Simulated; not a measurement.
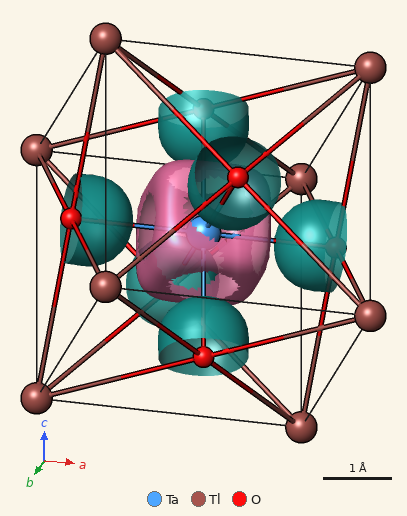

Figure. TaTlO3. Bonding charge density, ρ(crystal) − Σ ρ(neutral atoms): teal surfaces at +0.1 and pink ones at −0.1 e/Å³, in the conventional cell seen at an oblique angle (the regions close to the nuclei are left out). Cores are masked to 1.0 Å (Ta), 0.9 Å (Tl) and 0.6 Å (O).

Space group Pm-3m; the calculation finds a residual pressure of about −6 GPa at this fixed cell. The cell comes from a database of computed structures, not from a measurement.

All numbers below come from DFT r2SCAN, scalar-relativistic, plane waves, PAW.

In a PAW calculation such maps are meaningful between the atoms, not at the nuclei.

```cif
data_structure
_symmetry_space_group_name_H-M 'P 1'
_symmetry_Int_Tables_number 1
_cell_length_a 4.0828
_cell_length_b 4.0828
_cell_length_c 4.0828
_cell_angle_alpha 90.000
_cell_angle_beta 90.000
_cell_angle_gamma 90.000
_cell_volume 68.06
loop_
_atom_site_label
_atom_site_type_symbol
_atom_site_fract_x
_atom_site_fract_y
_atom_site_fract_z
_atom_site_occupancy
Ta1 Ta 0.50000 0.50000 0.50000 1
Tl1 Tl 0.00000 0.00000 0.00000 1
O1 O 0.50000 0.50000 0.00000 1
O2 O 0.50000 0.00000 0.50000 1
O3 O 0.00000 0.50000 0.50000 1
```

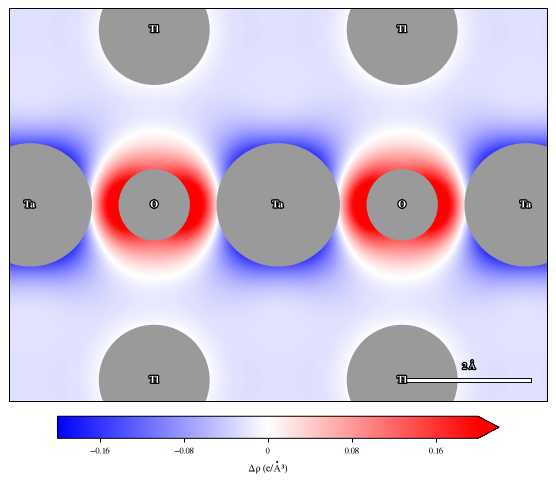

The same field as a map on the (011) plane of the conventional cell, with grey discs over the atomic cores.

> Where does charge go when the atoms form this crystal?

O–Ta (2.04 Å): Δρ is +0.03 e/Å³ at the midpoint (inside or at the edge of a masked core, so read it with care).
- Ta–Tl (3.54 Å): Δρ is −0.04 e/Å³ at the midpoint.
- Over the whole cell, outside the masked cores, the largest gain lies at the edge of the masked core of O, and the largest loss lies at the edge of the masked core of Ta.
- The rearranged charge, half the integral of |Δρ|, is about 0.30 e an atom.
- Bader charges: Ta +3.02, Tl +0.77 and O −1.26 e.

> Does the calculation give a gap?

It is gapped, with a Kohn–Sham gap of 0.99 eV on the k-point mesh.

Run time: 36 s on 2 threads of Arm Neoverse N1, with other jobs on the host, peak memory 0.48 GiB.
